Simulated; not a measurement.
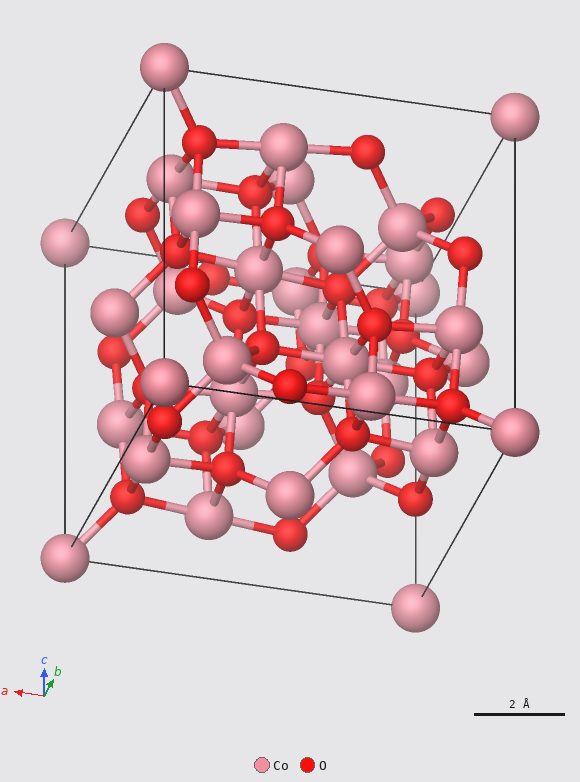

The structure (ball-and-stick view of the cell 4 times as large as that of the calculation, set on its symmetry axes, seen at an oblique angle). Near neighbours in the crystal (not all of them lie inside the picture): Co has 6 O at 1.93 Å; Co has 4 O at 1.97 Å; O has 4 Co at 1.93 to 1.97 Å.

**Co$_{3}$O$_{4}$: single-point calculation (part 1 of 4)**

The run: single-point calculation of Co$_{3}$O$_{4}$ (Fd-3m, 14 atoms in the cell). Method and program: DFT PBE+U, scalar-relativistic, plane waves, PAW, Ueff = 3.3 eV on Co d, spin-polarised.

The structure derives from an entry of the Crystallography Open Database. Figures and captions count atoms from 1; the log counts them from 0 in places.

**The input**
```yaml
crystal:
  lattice:
    - [0.0, 4.0813903857, 4.0813903857]
    - [4.0813903857, 0.0, 4.0813903857]
    - [4.0813903857, 4.0813903857, 0.0]
  atoms:
    - { symbol: Co, position: [0.625, 0.625, 0.625], spin: 4.0 }
    - { symbol: Co, position: [0.125, 0.625, 0.625], spin: 4.0 }
    - { symbol: Co, position: [0.625, 0.625, 0.125], spin: 4.0 }
    - { symbol: Co, position: [0.625, 0.125, 0.625], spin: -4.0 }
    - { symbol: Co, position: [0.0, 0.0, 0.0], spin: -4.0 }
    - { symbol: Co, position: [0.25, 0.25, 0.25], spin: -4.0 }
    - { symbol: O, position: [0.3891126129, 0.3891126129, 0.3891126129] }
    - { symbol: O, position: [0.4173378387, 0.8608873871, 0.8608873871] }
    - { symbol: O, position: [0.3891126129, 0.3891126129, 0.8326621613] }
    - { symbol: O, position: [0.8608873871, 0.4173378387, 0.8608873871] }
    - { symbol: O, position: [0.8326621613, 0.3891126129, 0.3891126129] }
    - { symbol: O, position: [0.8608873871, 0.8608873871, 0.8608873871] }
    - { symbol: O, position: [0.3891126129, 0.8326621613, 0.3891126129] }
    - { symbol: O, position: [0.8608873871, 0.8608873871, 0.4173378387] }
basis:
  ecutwfc: 420
  ecutrho_ratio: 4
kpoints:
  mp_grid: { grid: [3, 3, 3] }
hamiltonian:
  xc: pbe
  hubbard: { sites: [{ species: Co, l: d, u_eff: 3.3 }] }
scf:
  occupations: { method: gaussian, width: 0.05 }
output:
  forces: true
  stress: true
  eigenvalues: true
  populations: true
  hubbard: { sites: [{ species: Co, l: d }] }
magnetization:
  spin_polarized: true
```

Hardware: 4 threads of Intel Xeon @ 2.90GHz (Ice Lake), 64 GiB of memory available, shared host.

Command:
```bash
dft run input.yaml --threads 4 --pin off --max-ram 10240MiB --backend cpu --events-out ev --progress --plain --runs-dir out
```

**What the program printed**
```
Warning: where an SCF of this run starts from atoms to list the orders of its open shells, Co (sites 0, 1, 2, from 0) starts with 3.00 μB on its 3d shell, in the place of the 4.00 μB that the deck gives it: its open shells can hold no more by Hund's first rule. To start from spheres of the given moment, type scf.initial_density.shell_occupations: []
Warning: where an SCF of this run starts from atoms to list the orders of its open shells, Co (sites 3, 4, 5, from 0) starts with -3.00 μB on its 3d shell, in the place of the -4.00 μB that the deck gives it: its open shells can hold no more by Hund's first rule. To start from spheres of the given moment, type scf.initial_density.shell_occupations: []
Co: projections on atomic orbitals take those of the free atom [Ne] 3s2 3p6 3d7 4s2, of charge +0.00 (hamiltonian.pseudopotentials.projection_atoms); the dataset's partial waves leave at most 1.4e-6 of an orbital's norm unspanned inside its sphere
O: projections on atomic orbitals take those of the free atom [He] 2s2 2p4, of charge +0.00 (hamiltonian.pseudopotentials.projection_atoms); the dataset's partial waves leave at most 1.9e-8 of an orbital's norm unspanned inside its sphere
Engine: dft, x86_64-unknown-linux-gnu
Pseudopotentials: kind: paw
Pseudopotential: Co, paw, valence charge 17, recommended cutoff 420 eV (normal), Co.paw
Pseudopotential: O, paw, valence charge 6, recommended cutoff 420 eV (normal), O.paw
Functional definition: PBE
  parameter kappa = 0.804
  parameter beta = 0.06672455060314922
  exchange = pbe_x(kappa = kappa, mu = beta*pi^2/3)
  correlation = pbe_c(beta = beta)
Crystal: 14 atoms, lattice volume = 135.974 Å³
Basis set: ecut = 420 eV, 2685 PW (Γ), exchange–correlation on 80×80×80 points (8 copies of the dense FFT grid, shifted against one another)
Bands: 105, of which v1, the nominal top of the filled ones, is band 75 counted from 1 (74 counted from 0)
Symmetry: 12 space group operations
Space group: R-3m (ITA 166), of the structure as read, at distance tolerance 5.1e-5 Å
Magnetic group: BNS 166.97 (UNI 1327), of the structure as read, at distance tolerance 5.1e-5 Å
k-points: 6 of 27
Non-local potential: Co, projectors of the file, l = 0: 3, l = 1: 2, l = 2: 3, l = 3: 1
Non-local potential: O, projectors of the file, l = 0: 2, l = 1: 2, l = 2: 1
PAW form: soft (Blöchl's): semilocal exchange-correlation on the pseudo side does not see the compensation charge
PAW one-centre angular grid: Co, 590 points (default); XC on 64 Gauss nodes
PAW one-centre angular grid: O, 110 points (default); XC on 64 Gauss nodes
Initial density: superposition of atomic densities (chi_scale 0.1, normalization cell, long waves kept (reshape's long-wave potential 0.04 eV rms))
Starting moments: Σ|m| = 24 μB on 6 of 14 sites
Starting magnetic order: compensated ferrimagnet; no operation exchanges its spin sublattices
Initial wavefunctions: pseudopotential atomic-orbital guess
Functional: x = pbe(κ = 0.804, μ = 0.2195149727645171), c = pbe(β = 0.06672455060314922)
SCF iter   1: F=—  HF=-35276.278256 eV  |F-HF|=—  |Δ(HF+E_count)|=         —  Δρ=2.28e-1 (↑2.28e-1 ↓1.73e-1)  dr2=7.13e1  dr2_m=3.00e1  M=0.007 μB ∫|m|=12.874 μB  β_m=0.30  ethr=3.10e-3  ⟨swp⟩=5.9  Hψ=4478  notcnv=0  defer=11
preconditioner: auto → Kerker (q_TF=auto, 2.773 Å⁻¹)  [metal: Δε(μ)=0.009 eV  Ē_g=14.437 eV  σ=0.050 eV  W_gap=0.10  n_scr=58 (ndim 8)  ℏωp=32.2 eV  f_vac=0.000  D(μ)=11.61/eV (n_scr^D=136)]
spin=Collinear: Kerker preconditioning applied to the charge; magnetization (m = ρ↑ − ρ↓) channel mixes plain (no charge-response kernel on spin).
SCF iter   2: F=—  HF=-35273.709490 eV  |F-HF|=—  |Δ(HF+E_count)|=    2.57e0  Δρ=1.48e-1 (↑1.48e-1 ↓9.55e-2)  dr2=4.79e1  dr2_m=7.90e0  M=-2.916 μB ∫|m|=17.766 μB  β_m=0.30  ethr=3.10e-3  ⟨swp⟩=3.2  Hψ=2594  notcnv=0  defer=233
SCF iter   3: F=—  HF=-35274.717906 eV  |F-HF|=—  |Δ(HF+E_count)|=    1.01e0  Δρ=1.58e-1 (↑1.58e-1 ↓6.42e-2)  dr2=3.36e1  dr2_m=8.57e0  M=1.967 μB ∫|m|=16.455 μB  β_m=0.30  ethr=3.10e-3  ⟨swp⟩=2.5  Hψ=2479  notcnv=0  defer=244
SCF iter   4: F=—  HF=-35275.037911 eV  |F-HF|=—  |Δ(HF+E_count)|=   3.20e-1  Δρ=6.47e-2 (↑6.47e-2 ↓4.02e-2)  dr2=5.95e0  dr2_m=1.58e0  M=0.951 μB ∫|m|=16.581 μB  β_m=0.30  ethr=3.10e-3  ⟨swp⟩=2.4  Hψ=1874  notcnv=0  defer=229
SCF iter   5: F=—  HF=-35278.243102 eV  |F-HF|=—  |Δ(HF+E_count)|=    3.21e0  Δρ=1.73e-1 (↑1.73e-1 ↓1.34e-1)  dr2=7.19e1  dr2_m=1.18e1  M=-3.994 μB ∫|m|=16.608 μB  β_m=0.30  ethr=3.10e-3  ⟨swp⟩=2.5  Hψ=1911  notcnv=0  defer=229
SCF iter   6: F=—  HF=-35277.390477 eV  |F-HF|=—  |Δ(HF+E_count)|=   8.53e-1  Δρ=1.42e-1 (↑1.42e-1 ↓7.45e-2)  dr2=4.38e1  dr2_m=5.73e0  M=-3.441 μB ∫|m|=16.505 μB  β_m=0.30  ethr=3.10e-3  ⟨swp⟩=2.1  Hψ=1687  notcnv=0  defer=274
SCF iter   7: F=—  HF=-35277.522870 eV  |F-HF|=—  |Δ(HF+E_count)|=   1.32e-1  Δρ=1.16e-1 (↑1.16e-1 ↓6.85e-2)  dr2=3.63e1  dr2_m=3.19e0  M=-3.436 μB ∫|m|=16.363 μB  β_m=0.30  ethr=3.10e-3  ⟨swp⟩=2.0  Hψ=1150  notcnv=0  defer=274
SCF iter   8: F=—  HF=-35276.480643 eV  |F-HF|=—  |Δ(HF+E_count)|=    1.04e0  Δρ=5.70e-2 (↑4.57e-2 ↓5.70e-2)  dr2=4.98e0  dr2_m=1.89e0  M=-1.885 μB ∫|m|=15.094 μB  β_m=0.30  ethr=3.10e-3  ⟨swp⟩=2.9  Hψ=1504  notcnv=0  defer=278
Mixer restart at iter 8: flushing history
spin-set hold released at iteration 8 (site moments contracting): the magnetisation degrees of freedom join the quasi-Newton model from the next iteration; the mixer history was flushed
SCF iter   9: F=—  HF=-35277.444750 eV  |F-HF|=—  |Δ(HF+E_count)|=   9.64e-1  Δρ=8.69e-2 (↑8.69e-2 ↓2.91e-2)  dr2=8.13e0  dr2_m=2.81e0  M=-2.182 μB ∫|m|=14.407 μB  β_m=0.32  ethr=3.10e-3  ⟨swp⟩=2.2  Hψ=1650  notcnv=0  defer=245
SCF iter  10: F=—  HF=-35278.024358 eV  |F-HF|=—  |Δ(HF+E_count)|=   5.80e-1  Δρ=7.20e-2 (↑7.20e-2 ↓5.81e-2)  dr2=1.27e1  dr2_m=1.92e0  M=-0.874 μB ∫|m|=14.551 μB  β_m=0.12  ethr=3.10e-3  ⟨swp⟩=2.5  Hψ=1598  notcnv=0  defer=242
SCF iter  11: F=—  HF=-35278.063070 eV  |F-HF|=—  |Δ(HF+E_count)|=   3.87e-2  Δρ=4.59e-2 (↑4.59e-2 ↓2.90e-2)  dr2=7.38e-1  dr2_m=1.57e0  M=-1.319 μB ∫|m|=14.118 μB  β_m=0.07  ethr=3.10e-3  ⟨swp⟩=2.2  Hψ=1511  notcnv=0  defer=242
SCF iter  12: F=—  HF=-35278.441500 eV  |F-HF|=—  |Δ(HF+E_count)|=   3.78e-1  Δρ=3.62e-2 (↑3.62e-2 ↓3.57e-2)  dr2=1.51e-1  dr2_m=1.50e0  M=-0.835 μB ∫|m|=13.883 μB  β_m=0.65  ethr=4.92e-4  ⟨swp⟩=2.0  Hψ=1221  notcnv=0  defer=272
SCF iter  13: F=—  HF=-35279.546652 eV  |F-HF|=—  |Δ(HF+E_count)|=    1.11e0  Δρ=4.18e-2 (↑4.18e-2 ↓2.31e-2)  dr2=8.20e-1  dr2_m=1.18e0  M=-0.115 μB ∫|m|=13.120 μB  β_m=0.83  ethr=1.01e-4  ⟨swp⟩=2.8  Hψ=2191  notcnv=0  defer=276
SCF iter  14: F=—  HF=-35279.701205 eV  |F-HF|=—  |Δ(HF+E_count)|=   1.55e-1  Δρ=2.91e-2 (↑2.91e-2 ↓2.24e-2)  dr2=1.50e-1  dr2_m=7.82e-1  M=-0.000 μB ∫|m|=12.993 μB  β_m=0.91  ethr=1.01e-4  ⟨swp⟩=2.2  Hψ=2132  notcnv=0  defer=276
SCF iter  15: F=—  HF=-35279.957835 eV  |F-HF|=—  |Δ(HF+E_count)|=   2.57e-1  Δρ=2.41e-2 (↑2.41e-2 ↓1.03e-2)  dr2=3.24e-1  dr2_m=3.33e-1  M=0.000 μB ∫|m|=12.618 μB  β_m=0.96  ethr=1.00e-4  ⟨swp⟩=2.5  Hψ=1913  notcnv=0  defer=276
SCF iter  16: F=—  HF=-35280.049333 eV  |F-HF|=—  |Δ(HF+E_count)|=   9.15e-2  Δρ=1.61e-2 (↑1.61e-2 ↓1.16e-2)  dr2=2.76e-1  dr2_m=1.59e-1  M=0.000 μB ∫|m|=12.497 μB  β_m=0.50  ethr=1.00e-4  ⟨swp⟩=2.0  Hψ=1918  notcnv=0  defer=278
SCF iter  17: F=—  HF=-35280.078044 eV  |F-HF|=—  |Δ(HF+E_count)|=   2.87e-2  Δρ=8.93e-3 (↑8.93e-3 ↓3.76e-3)  dr2=5.96e-2  dr2_m=4.38e-2  M=0.000 μB ∫|m|=12.332 μB  β_m=0.99  ethr=1.00e-4  ⟨swp⟩=2.3  Hψ=1661  notcnv=0  defer=278
SCF iter  18: F=—  HF=-35280.090924 eV  |F-HF|=—  |Δ(HF+E_count)|=   1.29e-2  Δρ=3.18e-3 (↑2.54e-3 ↓3.18e-3)  dr2=9.11e-3  dr2_m=6.72e-3  M=0.000 μB ∫|m|=12.362 μB  β_m=0.99  ethr=3.97e-5  ⟨swp⟩=2.3  Hψ=1832  notcnv=0  defer=278
SCF iter  19: F=—  HF=-35280.096544 eV  |F-HF|=—  |Δ(HF+E_count)|=   5.62e-3  Δρ=3.08e-3 (↑3.08e-3 ↓1.44e-3)  dr2=1.50e-2  dr2_m=2.06e-3  M=0.000 μB ∫|m|=12.414 μB  β_m=1.00  ethr=6.07e-6  ⟨swp⟩=2.0  Hψ=1987  notcnv=0  defer=282
SCF iter  20: F=—  HF=-35280.096599 eV  |F-HF|=—  |Δ(HF+E_count)|=   5.47e-5  Δρ=1.54e-3 (↑1.54e-3 ↓1.02e-3)  dr2=5.01e-3  dr2_m=5.15e-4  M=0.000 μB ∫|m|=12.412 μB  β_m=0.97  ethr=6.07e-6  ⟨swp⟩=2.1  Hψ=1717  notcnv=0  defer=282
SCF iter  21: F=—  HF=-35280.096717 eV  |F-HF|=—  |Δ(HF+E_count)|=   1.18e-4  Δρ=6.39e-4 (↑6.08e-4 ↓6.39e-4)  dr2=4.58e-4  dr2_m=2.75e-4  M=0.000 μB ∫|m|=12.414 μB  β_m=0.98  ethr=3.34e-6  ⟨swp⟩=2.0  Hψ=1932  notcnv=0  defer=279
SCF iter  22: F=—  HF=-35280.098044 eV  |F-HF|=—  |Δ(HF+E_count)|=   1.33e-3  Δρ=7.06e-4 (↑5.26e-4 ↓7.06e-4)  dr2=9.30e-4  dr2_m=1.26e-4  M=0.000 μB ∫|m|=12.433 μB  β_m=0.98  ethr=3.05e-7  ⟨swp⟩=2.0  Hψ=1897  notcnv=0  defer=279
SCF iter  23: F=—  HF=-35280.099477 eV  |F-HF|=—  |Δ(HF+E_count)|=   1.43e-3  Δρ=8.04e-4 (↑7.85e-4 ↓8.04e-4)  dr2=1.73e-3  dr2_m=1.68e-4  M=0.000 μB ∫|m|=12.442 μB  β_m=0.64  ethr=3.05e-7  ⟨swp⟩=2.1  Hψ=1896  notcnv=0  defer=279
SCF iter  24: F=—  HF=-35280.100954 eV  |F-HF|=—  |Δ(HF+E_count)|=   1.48e-3  Δρ=6.68e-4 (↑3.95e-4 ↓6.68e-4)  dr2=7.85e-4  dr2_m=1.03e-4  M=0.000 μB ∫|m|=12.455 μB  β_m=1.00  ethr=3.05e-7  ⟨swp⟩=2.0  Hψ=1804  notcnv=0  defer=279
SCF iter  25: F=—  HF=-35280.102374 eV  |F-HF|=—  |Δ(HF+E_count)|=   1.42e-3  Δρ=5.50e-4 (↑3.61e-4 ↓5.50e-4)  dr2=2.26e-4  dr2_m=1.34e-4  M=0.000 μB ∫|m|=12.458 μB  β_m=1.00  ethr=3.05e-7  ⟨swp⟩=2.0  Hψ=1842  notcnv=0  defer=279
SCF iter  26: F=—  HF=-35280.104068 eV  |F-HF|=—  |Δ(HF+E_count)|=   1.69e-3  Δρ=5.64e-4 (↑4.61e-4 ↓5.64e-4)  dr2=4.59e-4  dr2_m=1.21e-4  M=0.000 μB ∫|m|=12.468 μB  β_m=0.29  ethr=1.50e-7  ⟨swp⟩=2.1  Hψ=1880  notcnv=0  defer=279
SCF iter  27: F=—  HF=-35280.104847 eV  |F-HF|=—  |Δ(HF+E_count)|=   7.78e-4  Δρ=5.03e-4 (↑3.15e-4 ↓5.03e-4)  dr2=1.74e-4  dr2_m=1.17e-4  M=0.000 μB ∫|m|=12.471 μB  β_m=0.56  ethr=1.50e-7  ⟨swp⟩=2.1  Hψ=1800  notcnv=0  defer=279
SCF iter  28: F=—  HF=-35280.107336 eV  |F-HF|=—  |Δ(HF+E_count)|=   2.49e-3  Δρ=4.85e-4 (↑3.03e-4 ↓4.85e-4)  dr2=1.43e-4  dr2_m=1.14e-4  M=0.000 μB ∫|m|=12.487 μB  β_m=1.00  ethr=1.16e-7  ⟨swp⟩=2.7  Hψ=1885  notcnv=0  defer=279
SCF iter  29: F=—  HF=-35280.109191 eV  |F-HF|=—  |Δ(HF+E_count)|=   1.86e-3  Δρ=4.38e-4 (↑2.70e-4 ↓4.38e-4)  dr2=1.17e-4  dr2_m=9.59e-5  M=0.000 μB ∫|m|=12.493 μB  β_m=0.34  ethr=9.56e-8  ⟨swp⟩=2.2  Hψ=1949  notcnv=0  defer=279
SCF iter  30: F=—  HF=-35280.111158 eV  |F-HF|=—  |Δ(HF+E_count)|=   1.97e-3  Δρ=4.08e-4 (↑1.93e-4 ↓4.08e-4)  dr2=9.13e-5  dr2_m=6.83e-5  M=0.000 μB ∫|m|=12.505 μB  β_m=0.43  ethr=7.77e-8  ⟨swp⟩=2.6  Hψ=1985  notcnv=0  defer=275
SCF iter  31: F=—  HF=-35280.114253 eV  |F-HF|=—  |Δ(HF+E_count)|=   3.10e-3  Δρ=5.53e-4 (↑2.79e-4 ↓5.53e-4)  dr2=1.90e-4  dr2_m=9.82e-5  M=0.000 μB ∫|m|=12.524 μB  β_m=0.71  ethr=6.08e-8  ⟨swp⟩=3.2  Hψ=2598  notcnv=0  defer=275
SCF iter  32: F=—  HF=-35280.113254 eV  |F-HF|=—  |Δ(HF+E_count)|=   9.99e-4  Δρ=1.79e-3 (↑8.96e-4 ↓1.79e-3)  dr2=2.02e-3  dr2_m=1.06e-3  M=0.000 μB ∫|m|=12.549 μB  β_m=0.60  ethr=6.08e-8  ⟨swp⟩=3.3  Hψ=2843  notcnv=0  defer=275  recentre
SCF iter  33: F=—  HF=-35280.113203 eV  |F-HF|=—  |Δ(HF+E_count)|=   5.14e-5  Δρ=1.80e-3 (↑8.61e-4 ↓1.80e-3)  dr2=1.93e-3  dr2_m=1.06e-3  M=0.000 μB ∫|m|=12.549 μB  β_m=0.86  ethr=6.08e-8  ⟨swp⟩=2.2  Hψ=1657  notcnv=0  defer=275
SCF iter  34: F=—  HF=-35280.107788 eV  |F-HF|=—  |Δ(HF+E_count)|=   5.42e-3  Δρ=2.93e-3 (↑1.41e-3 ↓2.93e-3)  dr2=5.41e-3  dr2_m=2.77e-3  M=0.000 μB ∫|m|=12.562 μB  β_m=0.93  ethr=6.08e-8  ⟨swp⟩=3.0  Hψ=2337  notcnv=0  defer=275  recentre
SCF iter  35: F=—  HF=-35280.108889 eV  |F-HF|=—  |Δ(HF+E_count)|=   1.10e-3  Δρ=2.74e-3 (↑1.23e-3 ↓2.74e-3)  dr2=4.30e-3  dr2_m=2.42e-3  M=0.000 μB ∫|m|=12.558 μB  β_m=0.74  ethr=6.08e-8  ⟨swp⟩=2.3  Hψ=2009  notcnv=0  defer=275
SCF iter  36: F=—  HF=-35280.115005 eV  |F-HF|=—  |Δ(HF+E_count)|=   6.12e-3  Δρ=1.22e-3 (↑5.91e-4 ↓1.22e-3)  dr2=8.27e-4  dr2_m=4.93e-4  M=0.000 μB ∫|m|=12.539 μB  β_m=0.87  ethr=6.08e-8  ⟨swp⟩=2.9  Hψ=2060  notcnv=0  defer=275
SCF iter  37: F=—  HF=-35280.116324 eV  |F-HF|=—  |Δ(HF+E_count)|=   1.32e-3  Δρ=5.15e-4 (↑4.69e-4 ↓5.15e-4)  dr2=6.66e-4  dr2_m=5.67e-5  M=0.000 μB ∫|m|=12.523 μB  β_m=0.81  ethr=6.08e-8  ⟨swp⟩=2.5  Hψ=2210  notcnv=0  defer=275
SCF iter  38: F=—  HF=-35280.116570 eV  |F-HF|=—  |Δ(HF+E_count)|=   2.46e-4  Δρ=5.20e-4 (↑5.20e-4 ↓4.47e-4)  dr2=5.98e-4  dr2_m=4.71e-5  M=0.000 μB ∫|m|=12.526 μB  β_m=0.67  ethr=6.08e-8  ⟨swp⟩=2.2  Hψ=1964  notcnv=0  defer=275
SCF iter  39: F=—  HF=-35280.116908 eV  |F-HF|=—  |Δ(HF+E_count)|=   3.38e-4  Δρ=2.14e-4 (↑2.14e-4 ↓1.55e-4)  dr2=6.85e-5  dr2_m=1.47e-5  M=0.000 μB ∫|m|=12.528 μB  β_m=0.26  ethr=6.08e-8  ⟨swp⟩=2.3  Hψ=1880  notcnv=0  defer=275
SCF iter  40: F=—  HF=-35280.117198 eV  |F-HF|=—  |Δ(HF+E_count)|=   2.91e-4  Δρ=2.96e-4 (↑2.96e-4 ↓1.90e-4)  dr2=8.41e-5  dr2_m=3.39e-5  M=0.000 μB ∫|m|=12.531 μB  β_m=0.76  ethr=4.56e-8  ⟨swp⟩=2.8  Hψ=1981  notcnv=0  defer=275
SCF iter  41: F=—  HF=-35280.117505 eV  |F-HF|=—  |Δ(HF+E_count)|=   3.06e-4  Δρ=2.71e-4 (↑2.71e-4 ↓2.02e-4)  dr2=1.10e-4  dr2_m=2.73e-5  M=0.000 μB ∫|m|=12.531 μB  β_m=0.57  ethr=4.56e-8  ⟨swp⟩=3.0  Hψ=2034  notcnv=0  defer=275
SCF iter  42: F=—  HF=-35280.117612 eV  |F-HF|=—  |Δ(HF+E_count)|=   1.07e-4  Δρ=2.61e-4 (↑2.61e-4 ↓2.53e-4)  dr2=1.41e-4  dr2_m=2.69e-5  M=0.000 μB ∫|m|=12.529 μB  β_m=0.94  ethr=4.56e-8  ⟨swp⟩=3.0  Hψ=2103  notcnv=0  defer=275
SCF iter  43: F=—  HF=-35280.117650 eV  |F-HF|=—  |Δ(HF+E_count)|=   3.75e-5  Δρ=2.22e-4 (↑2.22e-4 ↓1.55e-4)  dr2=1.18e-4  dr2_m=7.17e-6  M=0.000 μB ∫|m|=12.525 μB  β_m=0.97  ethr=4.56e-8  ⟨swp⟩=2.0  Hψ=1990  notcnv=0  defer=275
SCF iter  44: F=—  HF=-35280.117659 eV  |F-HF|=—  |Δ(HF+E_count)|=   9.41e-6  Δρ=2.15e-4 (↑2.15e-4 ↓1.20e-4)  dr2=8.66e-5  dr2_m=9.32e-6  M=0.000 μB ∫|m|=12.528 μB  β_m=0.82  ethr=4.56e-8  ⟨swp⟩=2.0  Hψ=1922  notcnv=0  defer=275
```

Timing: the PBE+U single point behind this (14 atoms in its input) took 4.4 min of wall time on 4 threads of Intel Xeon Platinum 8375C (Ice Lake). The machine was shared, so the time is rough. The program was a development build.
